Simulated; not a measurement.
# Single-point calculation of ZnSe

System: ZnSe (P4/nmm, 4 atoms in the cell).
Method: DFT PBEsol, scalar-relativistic, plane waves, PAW, PAW set soft_1, no spin polarisation.

The structure derives from a Materials Project entry. Figures and captions count atoms from 1; the log counts them from 0 in places.

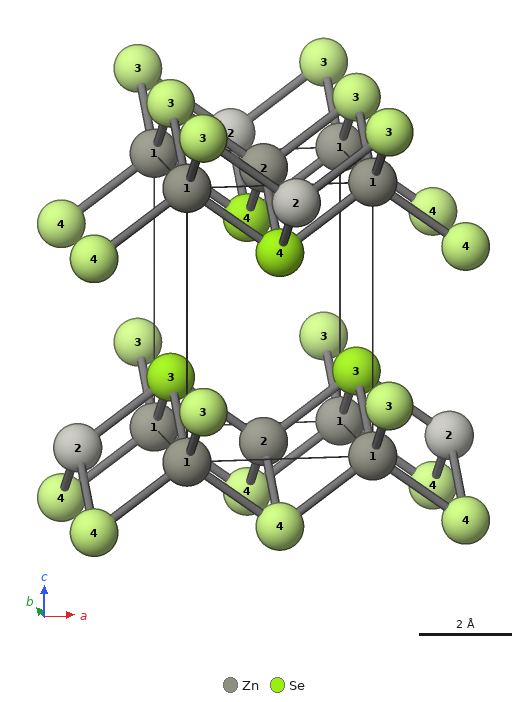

**Figure 1.** The structure (ball-and-stick view of the cell of the calculation, seen slightly off an axis; neighbours outside the cell are drawn fainter; atoms are numbered from 1 in the order of the input).

The input
```yaml
crystal:
  lattice:
    - [4.107702, 0.0, 0.0]
    - [0.0, 4.107702, 0.0]
    - [0.0, 0.0, 6.07035]
  atoms:
    - { symbol: Zn, position: [0.0, 0.0, 0.0] }
    - { symbol: Zn, position: [0.5, 0.5, 0.0] }
    - { symbol: Se, position: [0.0, 0.5, 0.24628] }
    - { symbol: Se, position: [0.5, 0.0, 0.75372] }
basis:
  ecutwfc: 420
kpoints:
  mp_grid: { grid: [4, 4, 4] }
hamiltonian:
  xc: pbesol
  pseudopotentials: { kind: paw, paw: { folder: soft_1 } }
scf:
  occupations: { method: gaussian, width: 0.1 }
output:
  forces: true
  stress: true
  eigenvalues: true
```

Machine: 4 threads of Arm Neoverse V2, 24 GiB of memory available, shared host.

Command:
```bash
dft run input.yaml --threads 4 --pin off --max-ram 8192MiB --backend cpu --events-out ev --progress --plain --runs-dir out
```

Output
```
Warning: [file] the record states the generating functional pbe (its physics header spells it `PBE`), which answers neither for hamiltonian.xc's functional nor for the pbesol family's — results may be inconsistent (PPs are generated against a specific XC)
Warning: [file] the record states the generating functional pbe (its physics header spells it `PBE`), which answers neither for hamiltonian.xc's functional nor for the pbesol family's — results may be inconsistent (PPs are generated against a specific XC)
Engine: dft, aarch64-unknown-linux-gnu
Pseudopotentials: kind: paw
Pseudopotential: Zn, paw, valence charge 12, recommended cutoff 420 eV (normal), [file]
Pseudopotential: Se, paw, valence charge 16, recommended cutoff 420 eV (normal), [file]
Functional definition: PBEsol
  exchange = pbesol_x
  correlation = pbesol_c
Crystal: 4 atoms, lattice volume = 102.426 Å³
Basis set: ecut = 420 eV, 1989 PW (Γ), exchange–correlation on 60×60×90 points (8 copies of the dense FFT grid, shifted against one another)
Bands: 34, of which v1, the nominal top of the filled ones, is band 28 counted from 1 (27 counted from 0)
Symmetry: 16 space group operations
Space group: P4/nmm (ITA 129), of the structure as read, at distance tolerance 4.7e-5 Å
k-points: 18 of 64
Non-local potential: Zn, projectors of the file, l = 0: 2, l = 1: 2, l = 2: 3, l = 3: 1
Non-local potential: Se, projectors of the file, l = 0: 2, l = 1: 2, l = 2: 3, l = 3: 1
PAW form: soft (Blöchl's): semilocal exchange-correlation on the pseudo side does not see the compensation charge
PAW frozen core: Zn, regenerated for the run's functional, and the local potential with it (the file was generated under x = pbe(κ = 0.804, μ = 0.2195149727645171), c = pbe(β = 0.06672455060314922))
PAW frozen core: Se, regenerated for the run's functional, and the local potential with it (the file was generated under x = pbe(κ = 0.804, μ = 0.2195149727645171), c = pbe(β = 0.06672455060314922))
PAW one-centre angular grid: Zn, 590 points (default); XC on 64 Gauss nodes
PAW one-centre angular grid: Se, 590 points (default); XC on 64 Gauss nodes
Initial density: superposition of atomic densities (chi_scale 0.1, normalization cell, long waves kept (reshape's long-wave potential 0.18 eV rms))
Initial wavefunctions: pseudopotential atomic-orbital guess
Functional: x = pbesol(κ = 0.804, μ = 0.12345679012345678), c = pbesol(β = 0.046)
SCF iter   1: F=—  HF=-17413.387254 eV  |F-HF|=—  |Δ(HF+E_count)|=         —  Δρ=6.06e-2  dr2=4.31e0  ethr=3.10e-3  ⟨swp⟩=6.2  Hψ=2747  notcnv=0
preconditioner: auto → Resta (q_TF=auto, 2.467 Å⁻¹)  ε∞=4.5  [insulator: Δε(μ)=0.990 eV  Ē_g=11.774 eV  σ=0.100 eV  W_gap=1.00  n_scr=28 (ndim 8)  ℏωp=22.0 eV  f_vac=0.188  D(μ)=0.00/eV (n_scr^D=0)  ε∞_Penn≈4.5]
SCF iter   2: F=—  HF=-17412.328182 eV  |F-HF|=—  |Δ(HF+E_count)|=    1.06e0  Δρ=1.62e-2  dr2=3.70e-1  ethr=3.10e-3  ⟨swp⟩=3.0  Hψ=1182  notcnv=0  defer=32
SCF iter   3: F=—  HF=-17412.180102 eV  |F-HF|=—  |Δ(HF+E_count)|=   1.48e-1  Δρ=1.15e-2  dr2=1.29e-1  ethr=6.60e-4  ⟨swp⟩=2.0  Hψ=1048  notcnv=0  defer=16
automatic band count: iteration 3 solves 33 bands in place of 34: the levels show a gap, and the empty bands left out lie too high to hold charge; the band table lists the bands solved (type scf.n_extra_bands for more)
SCF iter   4: F=—  HF=-17412.155767 eV  |F-HF|=—  |Δ(HF+E_count)|=   2.43e-2  Δρ=4.62e-3  dr2=1.76e-2  ethr=2.30e-4  ⟨swp⟩=2.0  Hψ=990  notcnv=0  defer=18
SCF iter   5: F=—  HF=-17412.159853 eV  |F-HF|=—  |Δ(HF+E_count)|=   4.09e-3  Δρ=7.73e-4  dr2=1.32e-3  ethr=3.14e-5  ⟨swp⟩=2.4  Hψ=1171  notcnv=0  defer=18
SCF iter   6: F=—  HF=-17412.159509 eV  |F-HF|=—  |Δ(HF+E_count)|=   3.44e-4  Δρ=5.12e-4  dr2=3.08e-4  ethr=2.36e-6  ⟨swp⟩=2.0  Hψ=1080  notcnv=0  defer=18
SCF iter   7: F=—  HF=-17412.159805 eV  |F-HF|=—  |Δ(HF+E_count)|=   2.97e-4  Δρ=2.24e-4  dr2=7.59e-5  ethr=5.50e-7  ⟨swp⟩=2.9  Hψ=1080  notcnv=0  defer=18
SCF iter   8: F=—  HF=-17412.159904 eV  |F-HF|=—  |Δ(HF+E_count)|=   9.86e-5  Δρ=4.83e-5  dr2=1.97e-6  ethr=1.36e-7  ⟨swp⟩=2.0  Hψ=900  notcnv=0  defer=18
SCF iter   9: F=—  HF=-17412.159910 eV  |F-HF|=—  |Δ(HF+E_count)|=   5.65e-6  Δρ=1.43e-5  dr2=1.30e-7  ethr=3.52e-9  ⟨swp⟩=2.0  Hψ=920  notcnv=0  defer=18
SCF iter  10: F=-17412.159910 eV  HF=-17412.159910 eV  |F-HF|=1.38e-8  |Δ(HF+E_count)|=   1.50e-7  Δρ=1.87e-6  dr2=3.82e-9  ethr=1.79e-10  ⟨swp⟩=10.3  Hψ=2829  notcnv=0
SCF 1 converged in 10 iterations: F = -17412.159910 eV  dr2 = 3.82e-9
  greatest PAW one-centre occupation: 1.000 electrons in one spin orbital (limit 2), on the Se atom at site 3 (counted from 0), in its partial waves of l = 2
```

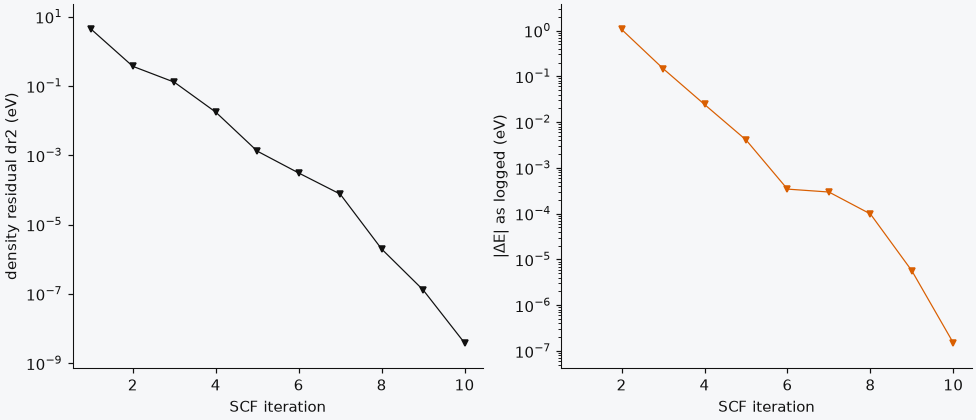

**Figure 2.** Convergence of the self-consistent field: density residual dr2 and size of the energy change against the SCF iteration. The residual falls at every step.

```
SCF converged after 10 iterations
Free energy (F): -17412.159910 eV
Harris-Foulkes:  -17412.159910 eV  (|F-HF|=1.38e-8)
Internal energy: -17412.159910 eV  (E = F + TS)
E sigma→0 (E₀):  -17412.159910 eV
Fermi energy:    5.837764 eV
--- Per-component energies (eV) ---
  E_band       = -861.865135
  E_kinetic    = 513.542828
  E_local      = -10877.363828  (includes V_loc(G=0)·N_el)
  E_nonlocal   = 938.845271
  E_hartree    = 5031.859509
  E_xc         = -322.688416
  E_vxc        = -280.748134  (∫ρ·V_xc dr)
  E_paw        = -7893.859521  (= ΣΔE_a)
  E_vpaw       = -1219.858618  (= ΣTr[D̂ρ^β])
  E_aug_tail   = -0.001191  (compensation charges beyond the density's cutoff)
  E_ewald      = -4806.106178
  E_core_change = 3.611615  (= ΣΔE_core)
  E_smearing   = -0.000000  (= −TS)
  E_closure    = 0.000000  (closes the sum)
  Σ components = -17412.159910   (vs F -17412.159910, Δ=0.00e0)
--- Forces (eV/Å), atoms counted from 1 ---
  atom   1  Zn     0.00000000     0.00000000    -0.00000000
  atom   2  Zn     0.00000000     0.00000000     0.00000000
  atom   3  Se     0.00000000     0.00000000    -0.40401374
  atom   4  Se    -0.00000000     0.00000000     0.40401374
  max |Σ_I F_I| component: 1.11e-16 eV/Å
--- Stress (GPa, compression-positive) ---
       -2.774391       0.000000       0.000000
        0.000000      -2.774391       0.000000
        0.000000       0.000000      -2.418701
  P = ⅓ Tr σ = -2.6558 GPa (-26.558 kbar)
--- Band table (eV; the first three rows and the last of 18) ---
  k-point 0: bands = ["-41.7837", "-41.7837", "-41.7835", "-41.7835", "-41.7824", "-41.7823", "-41.7808", "-41.7806", "-41.7773", "-41.7772", "-7.9921", "-7.0599", "-1.8069", "-1.8050", "-1.7221", "-1.7221", "-1.6578", "-1.3328", "-1.3328", "-1.2144", "-1.1463", "-0.9329", "0.8111", "2.7702", "2.7702", "4.8993", "4.9125", "4.9125", "6.7590", "6.7890", "7.8428", "10.6220", "10.7354"]
  k-point 1: bands = ["-41.7837", "-41.7837", "-41.7835", "-41.7835", "-41.7823", "-41.7823", "-41.7808", "-41.7806", "-41.7772", "-41.7772", "-7.9367", "-7.1354", "-1.8069", "-1.7888", "-1.7248", "-1.7248", "-1.6874", "-1.3323", "-1.3323", "-1.2136", "-1.1463", "-0.9329", "0.9838", "2.8370", "2.8370", "4.2553", "4.7775", "4.7775", "6.8360", "7.5878", "8.0843", "10.3391", "11.0023"]
  k-point 2: bands = ["-41.7836", "-41.7836", "-41.7836", "-41.7836", "-41.7823", "-41.7823", "-41.7808", "-41.7807", "-41.7772", "-41.7772", "-7.8692", "-7.2228", "-1.8069", "-1.7470", "-1.7415", "-1.7275", "-1.7275", "-1.3319", "-1.3319", "-1.2129", "-1.1463", "-0.9330", "1.1843", "2.9119", "2.9119", "3.7706", "4.6379", "4.6379", "6.8866", "8.1858", "8.5140", "10.0892", "11.3117"]
  k-point 17: bands = ["-41.7838", "-41.7838", "-41.7836", "-41.7836", "-41.7822", "-41.7822", "-41.7804", "-41.7804", "-41.7773", "-41.7773", "-7.0286", "-7.0286", "-1.8647", "-1.8647", "-1.4432", "-1.4432", "-1.3270", "-1.3270", "-1.3131", "-1.3131", "-1.2291", "-1.2291", "0.8175", "0.8175", "2.4660", "2.4660", "2.5234", "2.5234", "9.4668", "9.4668", "9.7129", "9.7129", "12.9346"]
```

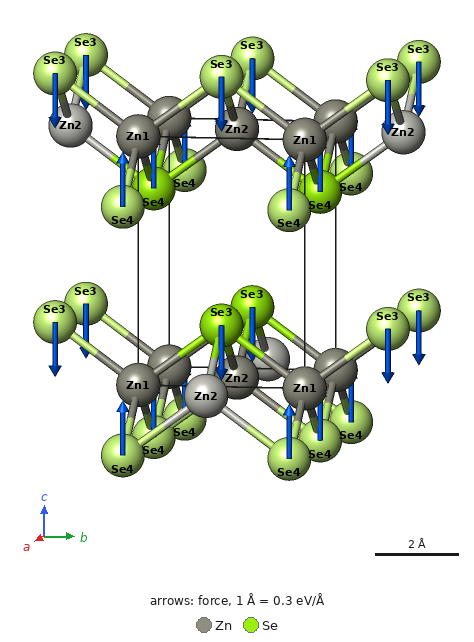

**Figure 3.** Forces on the atoms as blue arrows (ball-and-stick view of the cell of the calculation, seen slightly off an axis; neighbours outside the cell are drawn fainter; atoms are numbered from 1 in the order of the input). The largest act on Se3, Se4 (0.40 eV/Å). The geometry is not a stationary point of this energy.

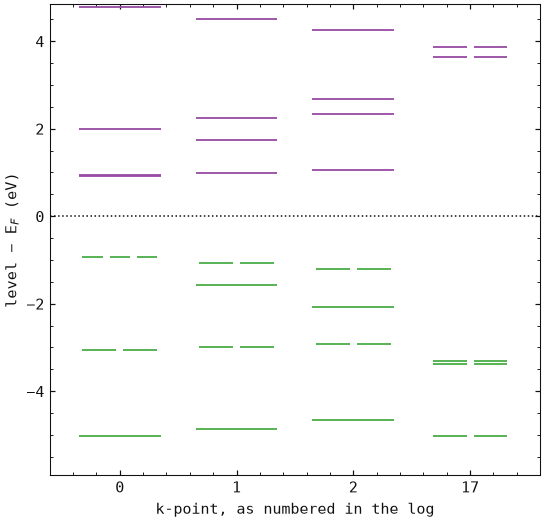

**Figure 4.** Kohn–Sham levels near the Fermi level (dotted) at the few k-points that the log prints; levels within 0.02 eV of each other stand side by side. Among these points the highest filled and lowest empty levels are 1.85 eV apart, which is the gap on the mesh.

Results in brief

| quantity | value |
| --- | --- |
| outcome | converged |
| space group (tolerance 0.01 Å) | P4/nmm (129) |
| electrons treated | 56 |
| free energy | −17412.1599 eV |
| Fermi energy | 5.838 eV |
| gap on the k-point mesh | 1.85 eV |
| pressure | −2.66 GPa |
| largest force (length of the vector) | 0.404 eV/Å |
| wall time | 1.5 s (CPU time 5.2 s) |
| peak memory | 0.42 GiB |

Remarks

The program warns: the PAW datasets were made with another functional.
